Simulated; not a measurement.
# Vibrations at H_O in SiO2 (P3_121)

Aim: the vibrational modes that H_O brings to SiO2 (P3_121) at charge +1. Model: a cell of 72 host atoms with 1 O taken out and 1 H put in, relaxed beforehand.

Main program and level: unnamed code; plane-wave PAW DFT, PBE; finite-displacement force constants among the atoms nearest to a defect, the others at rest; PAW set soft_1.

## Step 1: Starting point

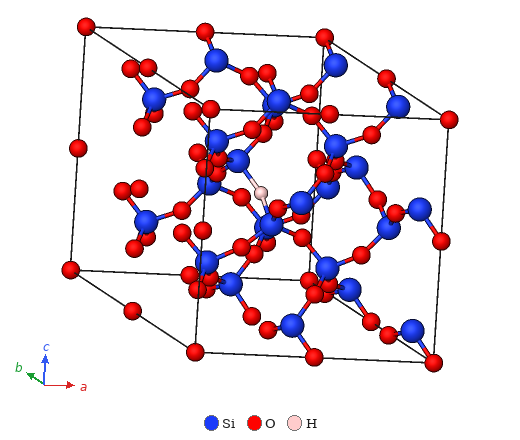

The starting structure, seen slightly off an axis (silicon blue, oxygen red, hydrogen pink). Bonds to atoms that aren't drawn are left out. Some periodic images of atoms are drawn too.

The cell holds 72 atoms: 24 Si, 47 O and 1 H. Its edges and angles: a = 10.042 Å, b = 10.042 Å, c = 11.019 Å, α = 90.0°, β = 90.0°, γ = 120.0°. It derives from SiO2 (space group P3_121). Nearest the centre at fractional (0.293, 0.421, 0.564): H14 at 0.19 Å, Si30 at 1.69 Å, Si10 at 1.72 Å, O34 at 2.44 Å, O4 at 2.55 Å, O9 at 2.57 Å, O15 at 2.61 Å, O35 at 2.62 Å. The cell carries charge +1.

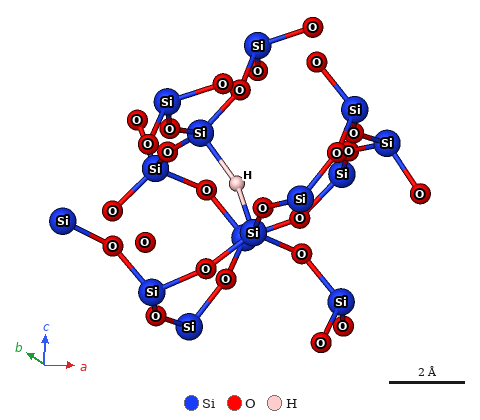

The atoms within 5 Å of the centre. Bonds to atoms that aren't drawn are left out.

The cell's shortest repeat is 10.0 Å.

## Step 2: Vibrational modes, charge +1

Displacing only the atoms next to the defect is far cheaper than the whole cell and serves for modes that stay there; each atom costs up to six self-consistent solves.

The 9 atoms nearest to the defect's light atom are displaced in turn, the others stay at rest.

The input, phon.qp1/input.yaml:

```yaml
crystal:
  lattice:
    - [10.04161212, 0.0, 0.0]
    - [-5.02080606, 8.69629119, 0.0]
    - [0.0, 0.0, 11.01850023]
  atoms:
    - { symbol: Si, position: [0.26237105397, 0.26178024328, 0.00136750336] }
    - { symbol: Si, position: [-0.0050066708, 0.24383866698, 0.33309831269] }
[... 1 atom line left out ...]
    - { symbol: O, position: [0.12186202419, 0.21867523261, 0.40893626] }
[... 1 atom line left out ...]
    - { symbol: O, position: [0.08153654455, 0.37538194549, 0.23111279061] }
[... 2 atom lines left out ...]
    - { symbol: O, position: [0.41955896308, 0.30342825281, 0.43261608762] }
    - { symbol: Si, position: [0.25878806386, 0.25086446502, 0.49846111288] }
    - { symbol: Si, position: [-0.00153475173, 0.23350044522, 0.83499145915] }
    - { symbol: Si, position: [0.2397338948, -0.00477025349, 0.67201307539] }
    - { symbol: O, position: [0.12963538977, 0.20747577926, 0.89701532426] }
    - { symbol: H, position: [0.29062185031, 0.40555873396, 0.57592363613] }
    - { symbol: O, position: [0.07997255687, 0.36286663178, 0.72512349921] }
    - { symbol: O, position: [0.21296906488, 0.12631296604, 0.60377556844] }
    - { symbol: O, position: [0.37572543035, 0.07934011351, 0.77105238572] }
    - { symbol: O, position: [0.42111444225, 0.29194188961, 0.93802788027] }
[... 2 atom lines left out ...]
    - { symbol: Si, position: [0.2405015323, 0.50239371621, 0.16644194603] }
    - { symbol: O, position: [0.12860964321, 0.70814407568, 0.39490896971] }
[... 3 atom lines left out ...]
    - { symbol: O, position: [0.37369712664, 0.58170024997, 0.27000695082] }
    - { symbol: O, position: [0.42567326205, 0.80132839857, 0.4312571819] }
    - { symbol: Si, position: [0.26442931134, 0.76116547496, 0.49405274274] }
[... 1 atom line left out ...]
    - { symbol: Si, position: [0.23670185114, 0.50045456105, 0.67339048712] }
[... 3 atom lines left out ...]
    - { symbol: O, position: [0.21333937755, 0.61233971509, 0.58527989007] }
    - { symbol: O, position: [0.37674341879, 0.5769667548, 0.76697404567] }
[... 2 atom lines left out ...]
    - { symbol: Si, position: [0.49787495792, 0.23972679949, 0.33173283451] }
[... 6 atom lines left out ...]
    - { symbol: O, position: [0.91338301349, 0.29888744566, 0.43190939716] }
    - { symbol: Si, position: [0.75668951241, 0.26335448076, 0.50191453561] }
    - { symbol: Si, position: [0.50185128841, 0.24008887372, 0.8348204008] }
[... 3 atom lines left out ...]
    - { symbol: O, position: [0.57594597817, 0.37464928884, 0.73169400691] }
[... 1 atom line left out ...]
    - { symbol: O, position: [0.86977812064, 0.07599016661, 0.77150707755] }
[... 2 atom lines left out ...]
    - { symbol: Si, position: [0.5040338763, 0.7426745493, 0.3301164717] }
[... 1 atom line left out ...]
    - { symbol: O, position: [0.62878555839, 0.70973655628, 0.39735830894] }
[... 5 atom lines left out ...]
    - { symbol: Si, position: [0.76296222331, 0.7640626771, 0.50000309418] }
    - { symbol: Si, position: [0.50441517143, 0.7404274781, 0.83326661328] }
    - { symbol: Si, position: [0.7358642511, 0.50262598483, 0.66820792995] }
    - { symbol: O, position: [0.63072080979, 0.70864433038, 0.89736498316] }
[... 1 atom line left out ...]
    - { symbol: O, position: [0.57856101581, 0.86960871544, 0.7273595519] }
    - { symbol: O, position: [0.7042827147, 0.63009285373, 0.60355781875] }
[... 1 atom line left out ...]
    - { symbol: O, position: [0.92226475806, 0.7914675217, 0.94065714869] }
  host:
    repeats: [2, 2, 2]
    atoms:
      - { symbol: Si, position: [0.52352922, 0.52352922, 0.0] }
      - { symbol: Si, position: [0.0, 0.47647078, 0.66666667] }
      # ... 7 more atoms of the perfect host
total_charge: 1
basis:
  ecutwfc: 420
  xc_grid: 2
hamiltonian:
  xc: pbe
  pseudopotentials: { kind: paw, paw: { folder: soft_1 } }
kpoints:
  mp_grid: { grid: [1, 1, 1] }
scf:
  occupations: { method: fermi_dirac, width: 0.01 }
  max_iter: 100
output: {}
checkpoint:
  read: "../qp1.relax_smeared.run"
  write: "../phon.qp1.run"
  compress: false
  write_wavefunctions: false
  write_every: 100000
phonons:
  supercell: [1, 1, 1]
  displaced_sites: [3, 8, 9, 13, 14, 15, 29, 33, 34]
```

Started as:

```sh
dft run input.yaml --threads 4 --pin off --max-ram 7536MiB --backend cpu --events-out ev --progress --plain --runs-dir out
```

Numbers of over 12 decimals in the logs are rounded to 6 here.

Log:

```text
[... repeated set-up lines and file paths are left out, and long positions are rounded to six places ...]
Engine: dft, aarch64-unknown-linux-gnu
Pseudopotentials: kind: paw
Pseudopotential: Si, paw, valence charge 4, recommended cutoff 420 eV (normal), soft_1/Si.paw
Pseudopotential: O, paw, valence charge 6, recommended cutoff 420 eV (normal), soft_1/O.paw
Pseudopotential: H, paw, valence charge 1, recommended cutoff 420 eV (normal), soft_1/H.paw
Functional definition: PBE
  parameter kappa = 0.804
  parameter beta = 0.066725
  exchange = pbe_x(kappa = kappa, mu = beta*pi^2/3)
  correlation = pbe_c(beta = beta)
Crystal: 72 atoms, lattice volume = 962.188 Å³
Basis set: ecut = 420 eV, 18793 PW (Γ), exchange–correlation on 144×144×150 points (8 copies of the dense FFT grid, shifted against one another)
Bands: 261, of which v1, the nominal top of the filled ones, is band 189 counted from 1 (188 counted from 0)
Symmetry: 1 space group operations
k-points: 1
Non-local potential: Si, projectors of the file, l = 0: 2, l = 1: 2, l = 2: 1
Non-local potential: O, projectors of the file, l = 0: 2, l = 1: 2, l = 2: 1
Non-local potential: H, projectors of the file, l = 0: 2, l = 1: 1
PAW form: soft (Blöchl's): semilocal exchange-correlation on the pseudo side does not see the compensation charge
PAW one-centre angular grid: Si, 110 points (default); XC on 64 Gauss nodes
PAW one-centre angular grid: O, 110 points (default); XC on 64 Gauss nodes
PAW one-centre angular grid: H, 110 points (default); XC on 64 Gauss nodes
Initial density: read from a saved state, or passed on in memory by an earlier SCF of this step, an earlier step, the calling program or the single point that the run made first
Stability of the state it starts from, as read at its close in the unpolarized treatment: not read negative (Ritz values of 1 − χ₀K, real part plus size of imaginary part, from 1.0 to 1.3, by its mixing steps under no symmetry)
Initial wavefunctions: those read from a saved state, or passed on in memory by an earlier step or the calling program
Functional: x = pbe(κ = 0.804, μ = 0.219515), c = pbe(β = 0.066725)
iter 1 solved again at ethr=7.52e-12 eV; its pass at ethr=3.10e-3 eV (dr2=2.84e-8 eV) is discarded
SCF iter   1: F=—  HF=-42028.301638 eV  |F-HF|=—  |Δ(HF+E_count)|=         —  Δρ=1.85e-6  dr2=2.82e-8  ethr=7.52e-12  ⟨swp⟩=3.0  Hψ=730  notcnv=0
preconditioner: auto → Resta (q_TF=auto, 2.335 Å⁻¹)  ε∞=3.0  [insulator: Δε(μ)=4.337 eV  Ē_g=16.504 eV  σ=0.010 eV  W_gap=1.00  n_scr=212 (ndim 8)  ℏωp=23.3 eV  f_vac=0.149  D(μ)=0.00/eV (n_scr^D=0)  ε∞_Penn≈3.0]
SCF iter   2: F=—  HF=-42028.301638 eV  |F-HF|=—  |Δ(HF+E_count)|=  1.24e-10  Δρ=6.26e-7  dr2=4.73e-9  ethr=7.47e-12  ⟨swp⟩=2.0  Hψ=402  notcnv=0
SCF iter   3: F=—  HF=-42028.301638 eV  |F-HF|=—  |Δ(HF+E_count)|=   2.36e-9  Δρ=3.50e-7  dr2=1.85e-9  ethr=1.25e-12  ⟨swp⟩=3.0  Hψ=404  notcnv=0
SCF iter   4: F=—  HF=-42028.301638 eV  |F-HF|=—  |Δ(HF+E_count)|=   2.07e-9  Δρ=9.44e-8  dr2=6.70e-11  ethr=1.00e-12  ⟨swp⟩=3.0  Hψ=498  notcnv=0
SCF iter   5: F=-42028.301638 eV  HF=-42028.301638 eV  |F-HF|=1.46e-11  |Δ(HF+E_count)|=  2.91e-11  Δρ=3.88e-8  dr2=1.01e-11  ethr=1.00e-12  ⟨swp⟩=4.0  Hψ=785  notcnv=0
SCF 1 converged in 5 iterations: F = -42028.301638 eV  dr2 = 1.01e-11
[...]
SCF 2 converged in 8 iterations: F = -42028.301590 eV  dr2 = 5.18e-12
[...]
SCF 3 converged in 6 iterations: F = -42028.301593 eV  dr2 = 1.59e-12
[...]
SCF 4 converged in 8 iterations: F = -42028.301532 eV  dr2 = 4.67e-12
[...]
SCF 5 converged in 5 iterations: F = -42028.301528 eV  dr2 = 3.71e-12
[...]
SCF 6 converged in 9 iterations: F = -42028.301564 eV  dr2 = 1.90e-12
[...]
SCF 7 converged in 6 iterations: F = -42028.301578 eV  dr2 = 1.25e-12
[...]
SCF 8 converged in 9 iterations: F = -42028.301507 eV  dr2 = 2.35e-12
[...]
SCF 9 converged in 5 iterations: F = -42028.301496 eV  dr2 = 4.11e-12
[...]
SCF 10 converged in 8 iterations: F = -42028.301618 eV  dr2 = 3.58e-12
[...]
SCF 11 converged in 6 iterations: F = -42028.301624 eV  dr2 = 2.71e-12
[...]
SCF 12 converged in 8 iterations: F = -42028.301568 eV  dr2 = 4.73e-12
[...]
SCF 13 converged in 6 iterations: F = -42028.301560 eV  dr2 = 1.45e-12
[...]
SCF 14 converged in 9 iterations: F = -42028.301597 eV  dr2 = 1.55e-12
[...]
SCF 51 converged in 5 iterations: F = -42028.301524 eV  dr2 = 3.57e-12
[...]
SCF 52 converged in 9 iterations: F = -42028.301604 eV  dr2 = 1.18e-12
[...]
SCF 53 converged in 6 iterations: F = -42028.301614 eV  dr2 = 1.94e-12
[...]
SCF 54 converged in 8 iterations: F = -42028.301573 eV  dr2 = 6.18e-12
[...]
SCF 55 converged in 6 iterations: F = -42028.301569 eV  dr2 = 1.93e-12
SCF converged after 5 iterations
Free energy (F): -42028.301638 eV
Harris-Foulkes:  -42028.301638 eV  (|F-HF|=1.46e-11)
Internal energy: -42028.301638 eV  (E = F + TS)
E sigma→0 (E₀):  -42028.301638 eV
Fermi energy:    4.119349 eV
--- Per-component energies (eV) ---
  E_band       = -1835.464929
  E_kinetic    = 9132.043760
  E_local      = -24047.598757  (includes V_loc(G=0)·N_el)
  E_nonlocal   = 2978.266477
  E_hartree    = 8857.260943
  E_xc         = -4742.260598
  E_vxc        = -5470.344150  (∫ρ·V_xc dr)
  E_paw        = -19978.492884  (= ΣΔE_a)
  E_vpaw       = -2142.392308  (= ΣTr[D̂ρ^β])
  E_aug_tail   = 0.038184  (compensation charges beyond the density's cutoff)
  E_ewald      = -14227.558763
  E_smearing   = -0.000000  (= −TS)
  E_closure    = -0.000000  (closes the sum)
  E_deformation_potential = 11.122422  (in the stress; not in F)
  Σ components = -42028.301638   (vs F -42028.301638, Δ=0.00e0)
--- Forces (eV/Å), atoms counted from 1 ---
  atom   1  Si    -0.00032777     0.00078520     0.00066981
  atom   2  Si    -0.00343999    -0.00030420    -0.00477953
  [... 1 atom left out ...]
  atom   4  O      0.00232770    -0.00117132     0.00173255
  [... 4 atoms left out ...]
  atom   9  O     -0.00178856    -0.00203463     0.00085451
  atom  10  Si    -0.00204026    -0.00526936    -0.00418875
  [... 3 atoms left out ...]
  atom  14  H      0.00546129     0.00120789     0.00125376
  atom  15  O     -0.00060030     0.00081114    -0.00264943
  atom  16  O     -0.00026763     0.00300306    -0.00178918
  [... 9 atoms left out ...]
  atom  26  O      0.00040859    -0.00048163     0.00137259
  [... 3 atoms left out ...]
  atom  30  Si    -0.00361021    -0.00274686     0.00369312
  [... 3 atoms left out ...]
  atom  34  O      0.00122419     0.00238664     0.00117609
  atom  35  O     -0.00182645     0.00349368    -0.00286983
  [... 37 atoms left out ...]
  max |Σ_I F_I| component: 1.32e-6 eV/Å
--- Band table (eV) ---
  k-point 0: bands = ["-17.3710", "-17.1668", "-16.9583", "-16.9017", [... 253 left out ...] "13.4192", "13.4836", "13.5323", "13.5615"]
--- Phonons: 54 displaced members + reference (amplitude 0.0025 Å, Σ member SCF iterations 385) ---
  symmetry images taken by strict's conditions (phonons.symmetry_images: auto; settled by no image being taken that strict refuses)
  force constants formed among 9 of 72 sites (O 3, O 8, Si 9, H 13, O 14, O 15, Si 29, O 33, O 34); the other 63 at rest. The modes move the named sites alone.
  the frequencies, the zero-point energy and the sums are of the block with the acoustic sum rule laid on its rows. Row sums over every site: 3.1e-4 eV/Å² at the most
  transpose residual: 3.3e-4 eV/Å²
  largest component of a force at the reference: 5.5e-3 eV/Å on a named site, 4.8e-3 eV/Å on a site at rest
  frequencies among the named sites at Γ of the cell (cm⁻¹): 190.15 198.03 204.88 208.88 216.22 229.64 238.71 266.40 333.02 339.95 346.63 395.33 397.50 460.32 509.27 521.45 550.43 564.95 824.29 945.50 996.66 1065.89 1098.45 1105.16 1128.48 1133.78 1720.99
  unstable modes among the named sites: 0
  frequencies as built, with no sum rule (cm⁻¹): 190.15 198.03 204.88 208.88 216.22 229.64 238.71 266.40 333.02 339.95 346.63 395.33 397.50 460.32 509.27 521.45 550.43 564.95 824.26 945.48 996.65 1065.89 1098.45 1105.16 1128.48 1133.78 1720.99
  zero-point energy: 1.003710 eV/cell   skipped modes (ω ≤ 0): 0
  not written: the harmonic force-constant file, the file of eigenvectors (these modes' are written with the force constants), the density of states and the dispersion, which are of every site
```

Run time: 5.3 min. Hardware: 4 threads of Arm Neoverse V1, shared host; peak memory 1.2 GiB.

Frequencies (cm⁻¹): 190, 198, 205, 209, 216, 230, 239, 266, 333, 340, 347, 395, 398, 460, 509, 521, 550, 565, 824, 945, 997, 1066, 1098, 1105, 1128, 1134, 1721.

The highest modes, neighbours within 0.3 cm⁻¹ together, with the atoms that hold the largest share of the mass-weighted motion:

```
mode (cm⁻¹)  modes     mostly on  share
       1721      1           H14   0.97
       1134      1            O4   0.66
       1128      1           O34   0.59
       1105      1     3 O atoms   0.67
       1098      1     5 O atoms   0.72
       1066      1     5 O atoms   0.86
        997      1     6 O atoms   0.92
        945      1           H14   0.91
        824      1           H14   0.92
        565      1  Si30 and 4 O   0.90
        550      1  Si10 and 4 O   0.90
        521      1          Si10   0.43
```

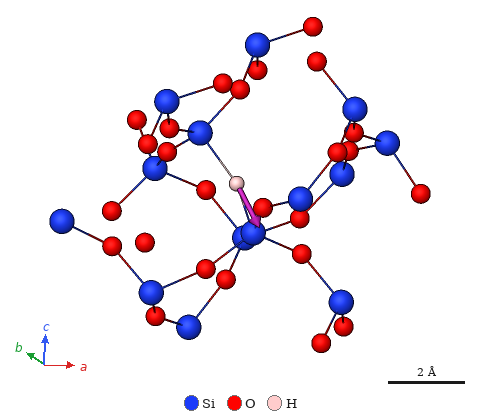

Displacements in the mode at 1721 cm⁻¹; arrows are exaggerated. Bonds to atoms that aren't drawn are left out.

The same force constants with one atom's mass changed (harmonic; one of equivalent atoms and modes; a selection: the three modes with most weight on each atom were tried, and rows pass where the shift fits the atom's share). 0.113 u is the muon, whose zero-point motion makes the harmonic value poor.

```
atom  mass (u)  new mass (u)  mode (cm⁻¹)  with the new mass (cm⁻¹)  old over new
 H14     1.008         0.113         1721                      5075         0.339
 H14     1.008         0.113          946                      2763         0.342
 H14     1.008         2.014         1721                      1251         1.375
 H14     1.008         2.014          946                       699         1.353
 H14     1.008         2.014          824                       622         1.326
 H14     1.008         3.016          946                       615         1.538
Si30    28.085        29.974          565                       559         1.010
Si10    28.085        29.974          550                       544         1.012
Si10    28.085        29.974          521                       514         1.013
Si30    28.085        29.974          509                       501         1.016
Si10    28.085        29.974          460                       455         1.013
Si30    28.085        29.974          190                       188         1.012
```

## Step 3: Results

```
atoms displaced      : 9
highest modes        : 1721, 1134, 1128, 1105 cm⁻¹
highest mode lies on : H14, share 0.97
```

In words: The highest mode among the displaced atoms lies at 1721 cm⁻¹, with a share of 0.97 on H14. More than 3 % above the host's highest zone-centre mode (1201 cm⁻¹, from a linear-response run of the host's unit cell, which may be at another functional or a lower cutoff, so it is good to some per cent) lie 1721 cm⁻¹ (H14). A mode above the host's spectrum can't spread into the crystal, and holding atoms can only lower the highest mode, so that one is local unless the host has higher modes off the zone centre. In the relaxed cell the nearest neighbours of H14 are Si10 at 1.66 Å, Si30 at 1.69 Å and O16 at 2.53 Å. Deuterium moves the 1721 cm⁻¹ mode to 1251 cm⁻¹, a ratio of 1.375 against √2 = 1.414 for a hydrogen on a fixed wall. These values are harmonic: anharmonicity lowers a free stretch of hydrogen by some per cent, and for hydrogen in a short hydrogen bond or a bridge it is much larger. Limits: harmonic modes at zero temperature, the far atoms held, one cell of 72 atoms sampled at the zone centre, and PBE's own bond lengths, which move frequencies by a few per cent.

[Logs are printed without paths, hosts, clocks, repeated set-up lines and the standing remarks that a program may print on its own settings, such as how far it seeks lower states.]

[Hosts, paths, dates, database ids (printed as entryN), source tags and the programs' standing remarks are cut or masked in the printed files.]

[For some hosts the program warned that the k-mesh of the response run may be too coarse for force constants and the static dielectric constant; such warnings are not shown here.]
